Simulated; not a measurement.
# Ca_Si in Si₃N₄: formation energy and charge states

Ca on a Si site (Ca_Si) in Si₃N₄ (P6₃/m), in a supercell of 126 atoms, by PBEsol. Formation energies are given with chemical potentials of the pure elements. For Si that is the Si-rich limit. Other conditions shift all charge states alike, by an amount that depends on the compounds of Ca too. Each straight piece belongs to one charge state, whose charge is the slope; dots mark the transition levels.

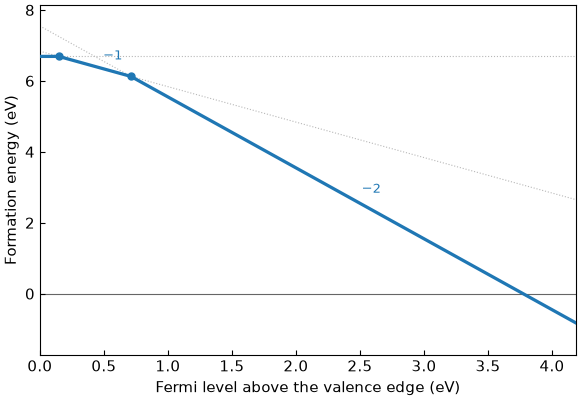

**Which charge state is the lowest with the Fermi level 0.8 eV above the valence edge, and what does the defect cost there?** −2, at 5.95 eV.

**Where is the level ε(−1/−2)?** 0.71 eV above the valence edge, which is 3.48 eV below the conduction edge.

**Does it act as a donor or an acceptor when the Fermi level is in the middle of the gap?** As an acceptor: it is negatively charged.

Levels within about 0.2 eV of a band edge can't be told from shallow ones in a cell of 126 atoms. Where a line runs below zero the crystal would take up the defect until the Fermi level has moved. Charge states from +1 to −2 were run. In charge state +1 carriers would sit in a band of the host, so it is left out. The corrections for finite cell size reach 0.67 eV. PBEsol gives a gap of 4.19 eV, probably less than the measured one, and it can misplace deep levels by an eV or more. Ca is taken from the pure element. If one of its compounds is more stable under these conditions, the defect costs more, by the same amount in every charge state.

Values given without a source come from calculations.

Measured cost of this study's runs, whether or not they are used above, all on 4 threads of Intel Xeon Platinum 8259CL at 2.50GHz (Skylake/Cascade Lake), shared host:

| run | level | formula | atoms | charge | k-mesh | cutoff | runs | wall time |
| --- | --- | --- | --- | --- | --- | --- | --- | --- |
| relaxation of atoms | PBEsol | CaSi53N72 | 126 | -2 | 1×1×1 | 420 eV | 1 | 4.1 min |
| relaxation of atoms | PBEsol, spin-polarised | CaSi53N72 | 126 | -1 | 1×1×1 | 420 eV | 1 | 13 min |
| relaxation of atoms | PBEsol | CaSi53N72 | 126 | 0 | 1×1×1 | 420 eV | 1 | 7.4 min |
| relaxation of atoms | PBEsol, spin-polarised | CaSi53N72 | 126 | 0 | 1×1×1 | 420 eV | 1 | 29 min |
| relaxation of atoms | PBEsol, spin-polarised | CaSi53N72 | 126 | +1 | 1×1×1 | 420 eV | 2 | 15 to 22 min each |
| relaxation of atoms | PBEsol | Si3N4 | 42 | 0 | 1×1×3 | 420 eV | 1 | 18 s |
| SCF and bands | PBEsol | Si3N4 | 14 | 0 | 4×4×9 | 420 eV | 2 | 15 to 18 s each |
| SCF, from a saved state | PBEsol | CaSi53N72 | 126 | -2 | 2×2×2 | 420 eV | 1 | 3.3 min |
| SCF, from a saved state | PBEsol | CaSi53N72 | 126 | 0 | 2×2×2 | 420 eV | 5 | 3.2 to 5.3 min each |
| SCF and fields at the nuclei, from a saved state | PBEsol, spin-polarised | CaSi53N72 | 126 | -1 | 2×2×2 | 420 eV | 1 | 8.3 min |
| SCF and fields at the nuclei, from a saved state | PBEsol, spin-polarised | CaSi53N72 | 126 | 0 | 2×2×2 | 420 eV | 1 | 12 min |
| SCF and fields at the nuclei, from a saved state | PBEsol, spin-polarised | CaSi53N72 | 126 | +1 | 2×2×2 | 420 eV | 2 | 9 to 12 min each |
| SCF | PBEsol | Si3N4 | 42 | 0 | 2×2×6 | 420 eV | 1 | 20 s |
| place-levels (post-processing) | PBEsol | CaSi53N72 | 126 | 0 | – | – | 1 | 1.8 s |

Each time is that of one step. Some steps read the files of earlier runs, which need not all be listed here.
